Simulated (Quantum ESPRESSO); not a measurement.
## Ni3Pt: parallel and opposed starts

Wanted: the moments of Ni3Pt and the energy of each order that was tried.

Calculated with Quantum ESPRESSO 7.5; PBE; plane waves with GBRV 1.5 PBE potentials, no spin-orbit coupling.

## (1) The starting structure

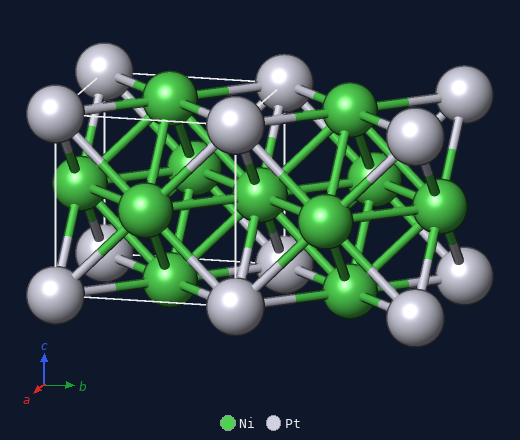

Start, viewed slightly off an axis; nickel green, platinum light grey. 1×2×1 cells are drawn. Some periodic images of atoms are drawn too.

The cell comes from Materials Project 2023-11-01, a database of computed structures, and need not be the stable phase.

## (2) Run 1, typed as ferro +++

The signs are those of the starting moments on the seeded atoms, the atoms that are given a moment.

The input, pw.in:

```
&CONTROL
  calculation = 'scf'
  prefix = 'pwscf'
  outdir = './tmp'
  pseudo_dir = './pseudo'
  disk_io = 'nowf'
/
&SYSTEM
  ibrav = 0
  celldm(1) = 8
  nat = 4
  ntyp = 2
  ecutwfc = 40
  ecutrho = 280
  nbnd = 46
  occupations = 'smearing'
  smearing = 'fd'
  degauss = 0.00367493
  nspin = 2
  starting_magnetization(1) = 0.0556
  starting_magnetization(2) = 0
/
&ELECTRONS
  conv_thr = 8d-09
  electron_maxstep = 150
  mixing_beta = 0.3
/
ATOMIC_SPECIES
Ni     58.6934 ni_pbe_v1.4.uspp.F.UPF
Pt    195.0840 pt_pbe_v1.4.uspp.F.UPF
CELL_PARAMETERS alat
   0.8561798191892    0.0000000000000    0.0000000000000
   0.0000000000000    0.8561798191892    0.0000000000000
   0.0000000000000    0.0000000000000    0.8561798191892
ATOMIC_POSITIONS crystal
Ni      0.5000000000    0.0000000000    0.5000000000
Ni      0.0000000000    0.5000000000    0.5000000000
Ni      0.5000000000    0.5000000000    0.0000000000
Pt      0.0000000000    0.0000000000    0.0000000000
K_POINTS automatic
8 8 8 0 0 0
```

Run with:

```console
$ OMP_NUM_THREADS=1 mpirun -n 4 pw.x -nk 4 -in pw.in > pw.out
```

The program printed:

```text
Program PWSCF v.7.5 starts

     Message from routine setup:
     using ibrav=0 with symmetry is DISCOURAGED, use correct ibrav instead

     K-points division:     npool     =       4
     Subspace diagonalization in iterative solution of the eigenvalue problem:

     G-vector sticks info
     --------------------
     sticks:   dense  smooth     PW     G-vecs:    dense   smooth      PW
     Sum        1041     593    185                25413    11067    1935

     Using Slab Decomposition

     bravais-lattice index     =            0
     lattice parameter (alat)  =       8.0000  a.u.
     unit-cell volume          =     321.3401 (a.u.)^3
     number of atoms/cell      =            4
     number of atomic types    =            2
     number of electrons       =        70.00
     number of Kohn-Sham states=           46
     kinetic-energy cutoff     =      40.0000  Ry
     charge density cutoff     =     280.0000  Ry
     scf convergence threshold =      8.0E-09
     mixing beta               =       0.3000
     number of iterations used =            8  plain     mixing
     Exchange-correlation=  SLA  PW   PBX  PBC
                           (   1   4   3   4   0   0   0)

     celldm(1)=   8.000000  celldm(2)=   0.000000  celldm(3)=   0.000000
     celldm(4)=   0.000000  celldm(5)=   0.000000  celldm(6)=   0.000000

     crystal axes: (cart. coord. in units of alat)
               a(1) = (   0.856180   0.000000   0.000000 )
               a(2) = (   0.000000   0.856180   0.000000 )
               a(3) = (   0.000000   0.000000   0.856180 )

     reciprocal axes: (cart. coord. in units 2 pi/alat)
               b(1) = (  1.167979  0.000000  0.000000 )
               b(2) = (  0.000000  1.167979  0.000000 )
               b(3) = (  0.000000  0.000000  1.167979 )

     PseudoPot. # 1 for Ni read from file:
     ni_pbe_v1.4.uspp.F.UPF
     Pseudo is Ultrasoft + core correction, Zval = 18.0
     Generated by new atomic code, or converted to UPF format
     Using radial grid of  865 points,  6 beta functions with:
                l(1) =   0
                l(2) =   0
                l(3) =   1
                l(4) =   1
                l(5) =   2
                l(6) =   2
     Q(r) pseudized with 10 coefficients,  rinner =    0.980   0.980   0.980
                                                       0.980   0.980

     PseudoPot. # 2 for Pt read from file:
     pt_pbe_v1.4.uspp.F.UPF
     Pseudo is Ultrasoft + core correction, Zval = 16.0
     Generated by new atomic code, or converted to UPF format
     Using radial grid of  985 points,  6 beta functions with:
                l(1) =   0
                l(2) =   0
                l(3) =   1
                l(4) =   1
                l(5) =   2
                l(6) =   2
     Q(r) pseudized with  8 coefficients,  rinner =    1.300   1.300   1.300
                                                       1.300   1.300

     atomic species   valence    mass     pseudopotential
     Ni               18.00    58.69340     Ni( 1.00)
     Pt               16.00   195.08400     Pt( 1.00)

     Starting magnetic structure
     atomic species   magnetization
     Ni              0.056
     Pt              0.000

     48 Sym. Ops., with inversion, found

   Cartesian axes

     site n.     atom                  positions (alat units)
         1        Ni     tau(   1) = (   0.4280899   0.0000000   0.4280899  )
         2        Ni     tau(   2) = (   0.0000000   0.4280899   0.4280899  )
         3        Ni     tau(   3) = (   0.4280899   0.4280899   0.0000000  )
         4        Pt     tau(   4) = (   0.0000000   0.0000000   0.0000000  )

     number of k points=    35  Fermi-Dirac smearing, width (Ry)=  0.0037
                       cart. coord. in units 2pi/alat
        k(    1) = (   0.0000000   0.0000000   0.0000000), wk =   0.0019531
        k(    2) = (   0.0000000   0.0000000   0.1459974), wk =   0.0117188
        k(    3) = (   0.0000000   0.0000000   0.2919947), wk =   0.0117188
        k(    4) = (   0.0000000   0.0000000   0.4379921), wk =   0.0117188
        k(    5) = (   0.0000000   0.0000000  -0.5839895), wk =   0.0058594
        [... 30 further k-points ...]

     Dense  grid:    25413 G-vectors     FFT dimensions: (  40,  40,  40)

     Smooth grid:    11067 G-vectors     FFT dimensions: (  27,  27,  27)

     Check: negative core charge=   -0.000013
     Generating pointlists ...
     new r_m :   0.2497 (alat units)  1.9979 (a.u.) for type    1
     new r_m :   0.2497 (alat units)  1.9979 (a.u.) for type    2

     Initial potential from superposition of free atoms

     starting charge      63.5000, renormalised to      70.0000

     negative rho (up, down):  1.004E-01 1.004E-01
     Starting wfcs are   51 randomized atomic wfcs

     Self-consistent Calculation

     iteration #  1     ecut=    40.00 Ry     beta= 0.30
     Davidson diagonalization with overlap
     ethr =  1.00E-02,  avg # of iterations =  3.6

     negative rho (up, down):  9.430E-02 9.406E-02

     total energy              =   -1220.23102739 Ry
     estimated scf accuracy    <      84.43223425 Ry

     total magnetization       =     1.13 Bohr mag/cell
     absolute magnetization    =     1.17 Bohr mag/cell

     iteration #  2     ecut=    40.00 Ry     beta= 0.30
     Davidson diagonalization with overlap
     ethr =  1.00E-02,  avg # of iterations =  3.1

     negative rho (up, down):  8.870E-02 8.850E-02

     total energy              =   -1235.53290058 Ry
     estimated scf accuracy    <      40.46606291 Ry

     total magnetization       =     0.13 Bohr mag/cell
     absolute magnetization    =     0.18 Bohr mag/cell

     iteration #  3     ecut=    40.00 Ry     beta= 0.30
     Davidson diagonalization with overlap
     ethr =  1.00E-02,  avg # of iterations =  2.1

     negative rho (up, down):  8.792E-02 8.747E-02

     total energy              =   -1240.42214219 Ry
     estimated scf accuracy    <       0.92130818 Ry

     total magnetization       =     2.56 Bohr mag/cell
     absolute magnetization    =     2.71 Bohr mag/cell

     [... further iterations left out ...]

     iteration # 12     ecut=    40.00 Ry     beta= 0.30
     Davidson diagonalization with overlap
     ethr =  8.29E-08,  avg # of iterations =  1.5

     negative rho (up, down):  8.650E-02 8.354E-02

     total energy              =   -1240.54902813 Ry
     estimated scf accuracy    <       0.00000146 Ry

     total magnetization       =     2.42 Bohr mag/cell
     absolute magnetization    =     2.72 Bohr mag/cell

     iteration # 13     ecut=    40.00 Ry     beta= 0.30
     Davidson diagonalization with overlap
     ethr =  2.08E-09,  avg # of iterations =  2.0

     negative rho (up, down):  8.649E-02 8.354E-02

     total energy              =   -1240.54902862 Ry
     estimated scf accuracy    <       0.00000026 Ry

     total magnetization       =     2.42 Bohr mag/cell
     absolute magnetization    =     2.72 Bohr mag/cell

     iteration # 14     ecut=    40.00 Ry     beta= 0.30
     Davidson diagonalization with overlap
     ethr =  3.74E-10,  avg # of iterations =  1.2

     negative rho (up, down):  8.650E-02 8.354E-02

     total energy              =   -1240.54902870 Ry
     estimated scf accuracy    <       0.00000003 Ry

     total magnetization       =     2.42 Bohr mag/cell
     absolute magnetization    =     2.72 Bohr mag/cell

     iteration # 15     ecut=    40.00 Ry     beta= 0.30
     Davidson diagonalization with overlap
     ethr =  4.87E-11,  avg # of iterations =  1.6

     negative rho (up, down):  8.650E-02 8.354E-02

     Magnetic moment per site  (integrated on atomic sphere of radius R)
     atom   1 (R=0.250)  charge= 16.8540  magn=  0.7306
     atom   2 (R=0.250)  charge= 16.8540  magn=  0.7306
     atom   3 (R=0.250)  charge= 16.8540  magn=  0.7306
     atom   4 (R=0.250)  charge= 13.4154  magn=  0.3475

     End of self-consistent calculation

     [... lines left out ...]
     the Fermi energy is    19.4483 ev

!    total energy              =   -1240.54902877 Ry
     estimated scf accuracy    <          1.2E-09 Ry
     smearing contrib. (-TS)   =      -0.00390895 Ry
     internal energy E=F+TS    =   -1240.54511983 Ry

     The total energy is F=E-TS. E is the sum of the following terms:
     one-electron contribution =    -613.16090611 Ry
     hartree contribution      =     357.27590161 Ry
     xc contribution           =    -163.68474271 Ry
     ewald contribution        =    -820.97537261 Ry

     total magnetization       =     2.42 Bohr mag/cell
     absolute magnetization    =     2.72 Bohr mag/cell

     convergence has been achieved in  15 iterations

=------------------------------------------------------------------------------=
   JOB DONE.
=------------------------------------------------------------------------------=
```

The job ended after 23 s (4 MPI ranks of Intel Xeon Platinum 8488C (Sapphire Rapids), shared host; peak memory 0.42 GiB; 92 s of CPU time).

Spin moment in the atom's sphere by atom:

```
atom  spin moment in the atom's sphere (μB)
 Ni1                                  0.731
 Ni2                                  0.731
 Ni3                                  0.731
 Pt4                                  0.347
```

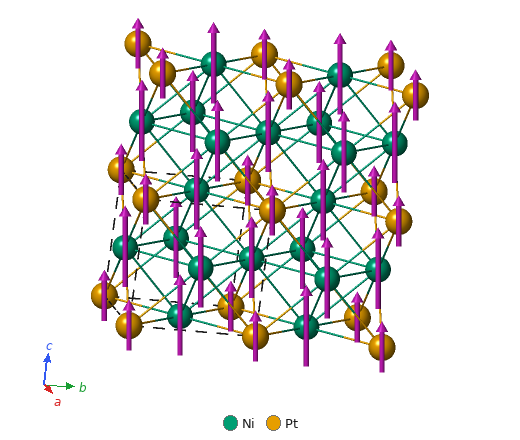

Spin moment in the atom's sphere as arrows, the longest 0.731 μB. Up and down stand for the sign. Arrows give size and sign along the axis of quantisation, drawn up and down the page. 1×2×2 cells are drawn. Some periodic images of atoms are drawn too.

Numbers from this step:

```
smearing term TS       : 0.05318 eV
magnetization          : 2.42 μB
absolute magnetization : 2.716 μB
final state            : ferromagnetic
```

## (3) Run 2, typed as antiferro q=(0,0,1/2) +−+−+−

This order needs a doubled cell of 8 atoms. The wavevector q is in fractions of the reciprocal vectors of the crystal's primitive cell, as the cells of these inputs are built from it; moments change sign between cells as cos(2π q·R).

The input, pw.in:

```
&CONTROL
  calculation = 'scf'
  prefix = 'pwscf'
  outdir = './tmp'
  pseudo_dir = './pseudo'
  disk_io = 'nowf'
/
&SYSTEM
  ibrav = 0
  celldm(1) = 8
  nat = 8
  ntyp = 3
  ecutwfc = 40
  ecutrho = 280
  nbnd = 85
  occupations = 'smearing'
  smearing = 'fd'
  degauss = 0.00367493
  nspin = 2
  starting_magnetization(1) = 0.0556
  starting_magnetization(2) = -0.0556
  starting_magnetization(3) = 0
/
&ELECTRONS
  conv_thr = 1.6d-08
  electron_maxstep = 150
  mixing_beta = 0.3
/
ATOMIC_SPECIES
Ni1    58.6934 ni_pbe_v1.4.uspp.F.UPF
Ni2    58.6934 ni_pbe_v1.4.uspp.F.UPF
Pt    195.0840 pt_pbe_v1.4.uspp.F.UPF
CELL_PARAMETERS alat
   0.8561798191892    0.0000000000000    0.0000000000000
   0.0000000000000    0.8561798191892    0.0000000000000
   0.0000000000000    0.0000000000000    1.7123596383785
ATOMIC_POSITIONS crystal
Ni1     0.5000000000    0.0000000000    0.2500000000
Ni2     0.5000000000    0.0000000000    0.7500000000
Ni1     0.0000000000    0.5000000000    0.2500000000
Ni2     0.0000000000    0.5000000000    0.7500000000
Ni1     0.5000000000    0.5000000000    0.0000000000
Ni2     0.5000000000    0.5000000000    0.5000000000
Pt      0.0000000000    0.0000000000    0.0000000000
Pt      0.0000000000    0.0000000000    0.5000000000
K_POINTS automatic
8 8 4 0 0 0
```

The program printed:

```text
[banner, memory and clock lines left out]
Program PWSCF v.7.5 starts

     Message from routine setup:
     using ibrav=0 with symmetry is DISCOURAGED, use correct ibrav instead

     bravais-lattice index     =            0
     lattice parameter (alat)  =       8.0000  a.u.
     unit-cell volume          =     642.6802 (a.u.)^3
     number of atoms/cell      =            8
     number of atomic types    =            3
     number of electrons       =       140.00
     number of Kohn-Sham states=           85
     kinetic-energy cutoff     =      40.0000  Ry
     charge density cutoff     =     280.0000  Ry
     scf convergence threshold =      1.6E-08
     mixing beta               =       0.3000
     number of iterations used =            8  plain     mixing
     Exchange-correlation=  SLA  PW   PBX  PBC
                           (   1   4   3   4   0   0   0)

     celldm(1)=   8.000000  celldm(2)=   0.000000  celldm(3)=   0.000000
     celldm(4)=   0.000000  celldm(5)=   0.000000  celldm(6)=   0.000000

     crystal axes: (cart. coord. in units of alat)
               a(1) = (   0.856180   0.000000   0.000000 )
               a(2) = (   0.000000   0.856180   0.000000 )
               a(3) = (   0.000000   0.000000   1.712360 )

     reciprocal axes: (cart. coord. in units 2 pi/alat)
               b(1) = (  1.167979  0.000000  0.000000 )
               b(2) = (  0.000000  1.167979  0.000000 )
               b(3) = (  0.000000  0.000000  0.583989 )

     PseudoPot. # 1 for Ni read from file:
     ni_pbe_v1.4.uspp.F.UPF
     Pseudo is Ultrasoft + core correction, Zval = 18.0

     PseudoPot. # 2 for Ni read from file:
     ni_pbe_v1.4.uspp.F.UPF
     Pseudo is Ultrasoft + core correction, Zval = 18.0

     PseudoPot. # 3 for Pt read from file:
     pt_pbe_v1.4.uspp.F.UPF
     Pseudo is Ultrasoft + core correction, Zval = 16.0

     atomic species   valence    mass     pseudopotential
     Ni1              18.00    58.69340     Ni( 1.00)
     Ni2              18.00    58.69340     Ni( 1.00)
     Pt               16.00   195.08400     Pt( 1.00)

     Starting magnetic structure
     atomic species   magnetization
     Ni1             0.056
     Ni2            -0.056
     Pt              0.000

      8 Sym. Ops. (no inversion) found

   Cartesian axes

     site n.     atom                  positions (alat units)
         1        Ni1    tau(   1) = (   0.4280899   0.0000000   0.4280899  )
         2        Ni2    tau(   2) = (   0.4280899   0.0000000   1.2842697  )
         3        Ni1    tau(   3) = (   0.0000000   0.4280899   0.4280899  )
         4        Ni2    tau(   4) = (   0.0000000   0.4280899   1.2842697  )
         5        Ni1    tau(   5) = (   0.4280899   0.4280899   0.0000000  )
         6        Ni2    tau(   6) = (   0.4280899   0.4280899   0.8561798  )
         7        Pt     tau(   7) = (   0.0000000   0.0000000   0.0000000  )
         8        Pt     tau(   8) = (   0.0000000   0.0000000   0.8561798  )

     number of k points=    45  Fermi-Dirac smearing, width (Ry)=  0.0037
                       cart. coord. in units 2pi/alat
        k(    1) = (   0.0000000   0.0000000   0.0000000), wk =   0.0039062
        k(    2) = (   0.0000000   0.0000000   0.1459974), wk =   0.0078125
        k(    3) = (   0.0000000   0.0000000  -0.2919947), wk =   0.0039062
        k(    4) = (   0.0000000   0.1459974   0.0000000), wk =   0.0156250
        k(    5) = (   0.0000000   0.1459974   0.1459974), wk =   0.0312500
        [... 40 further k-points ...]

     Dense  grid:    50865 G-vectors     FFT dimensions: (  40,  40,  75)

     Smooth grid:    21959 G-vectors     FFT dimensions: (  27,  27,  60)

     Check: negative core charge=   -0.000013
     Generating pointlists ...
     new r_m :   0.2497 (alat units)  1.9979 (a.u.) for type    1
     new r_m :   0.2497 (alat units)  1.9979 (a.u.) for type    2
     new r_m :   0.2497 (alat units)  1.9979 (a.u.) for type    3

     Initial potential from superposition of free atoms

     starting charge     127.0000, renormalised to     140.0000

     negative rho (up, down):  2.030E-01 2.030E-01
     Starting wfcs are  102 randomized atomic wfcs

     Self-consistent Calculation

     iteration #  1     ecut=    40.00 Ry     beta= 0.30
     Davidson diagonalization with overlap
     ethr =  1.00E-02,  avg # of iterations =  3.3

     negative rho (up, down):  1.918E-01 1.918E-01

     total energy              =   -2439.87947811 Ry
     estimated scf accuracy    <     170.06532140 Ry

     total magnetization       =     0.00 Bohr mag/cell
     absolute magnetization    =     2.44 Bohr mag/cell

     iteration #  2     ecut=    40.00 Ry     beta= 0.30
     Davidson diagonalization with overlap
     ethr =  1.00E-02,  avg # of iterations =  3.2

     negative rho (up, down):  1.808E-01 1.808E-01

     total energy              =   -2471.11719218 Ry
     estimated scf accuracy    <      81.73740990 Ry

     total magnetization       =    -0.00 Bohr mag/cell
     absolute magnetization    =     0.29 Bohr mag/cell

     [... further iterations left out ...]

     iteration # 37     ecut=    40.00 Ry     beta= 0.30
     Davidson diagonalization with overlap
     ethr =  5.05E-11,  avg # of iterations =  1.0

     negative rho (up, down):  1.733E-01 1.733E-01

     total energy              =   -2481.07843789 Ry
     estimated scf accuracy    <       0.00000003 Ry

     total magnetization       =    -0.00 Bohr mag/cell
     absolute magnetization    =     1.17 Bohr mag/cell

     iteration # 38     ecut=    40.00 Ry     beta= 0.30
     Davidson diagonalization with overlap
     ethr =  2.00E-11,  avg # of iterations =  1.9

     negative rho (up, down):  1.733E-01 1.733E-01

     Magnetic moment per site  (integrated on atomic sphere of radius R)
     atom   1 (R=0.250)  charge= 16.8619  magn=  0.2713
     atom   2 (R=0.250)  charge= 16.8618  magn= -0.2716
     atom   3 (R=0.250)  charge= 16.8619  magn=  0.2713
     atom   4 (R=0.250)  charge= 16.8618  magn= -0.2716
     atom   5 (R=0.250)  charge= 16.8643  magn=  0.0004
     atom   6 (R=0.250)  charge= 16.8651  magn= -0.0010
     atom   7 (R=0.250)  charge= 13.3984  magn= -0.0000
     atom   8 (R=0.250)  charge= 13.3998  magn= -0.0002

     End of self-consistent calculation

     [... lines left out ...]
     the Fermi energy is    19.3240 ev

!    total energy              =   -2481.07843790 Ry
     estimated scf accuracy    <       0.00000002 Ry
     smearing contrib. (-TS)   =      -0.01322258 Ry
     internal energy E=F+TS    =   -2481.06521532 Ry

     The total energy is F=E-TS. E is the sum of the following terms:
     one-electron contribution =   -1226.67993887 Ry
     hartree contribution      =     714.86849363 Ry
     xc contribution           =    -327.30302485 Ry
     ewald contribution        =   -1641.95074522 Ry

     total magnetization       =    -0.00 Bohr mag/cell
     absolute magnetization    =     1.17 Bohr mag/cell

     convergence has been achieved in  38 iterations
```

The job ended after 3.9 min (4 MPI ranks; peak memory 0.87 GiB).

Spin moment in the atom's sphere by atom:

```
atom  spin moment in the atom's sphere (μB)
 Ni1                                  0.271
 Ni2                                 -0.272
 Ni3                                  0.271
 Ni4                                 -0.272
 Ni5                                  0.000
 Ni6                                 -0.001
 Pt7                                  0.000
 Pt8                                  0.000
```

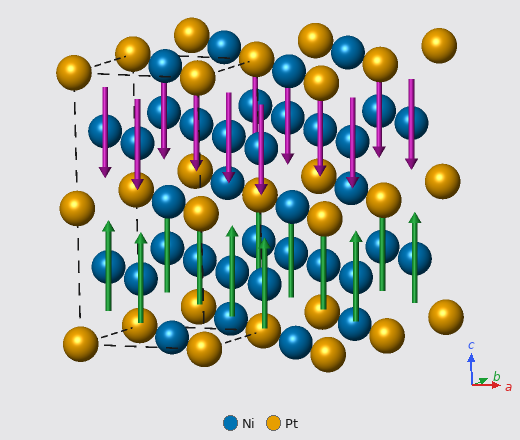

Spin moment in the atom's sphere as arrows, the longest 0.272 μB. Up and down stand for the sign. Arrows give size and sign along the axis of quantisation, drawn up and down the page. The two directions have two colours. 2×2×1 cells are drawn. Some periodic images of atoms are drawn too.

This step gave:

* smearing term TS: 0.1799 eV
* magnetization: 0 μB
* absolute magnetization: 1.171 μB
* final state: antiferromagnetic

The typed signs were not kept.

(Part 1 of 2 ends here.)

[Logs and program files are shortened in this print: banners, set-up blocks, solver, clock and traceback lines can be left out without a mark of their own.]

[Logs are printed without paths, hosts, clocks, repeated set-up lines and the standing remarks that a program may print on its own settings, such as how far it seeks lower states.]

[Hosts, paths, dates, database ids (printed as entryN), source tags and the programs' standing remarks are cut or masked in the printed files.]

[Where a cell is said to come from a database of computed structures, the database is the Materials Project.]
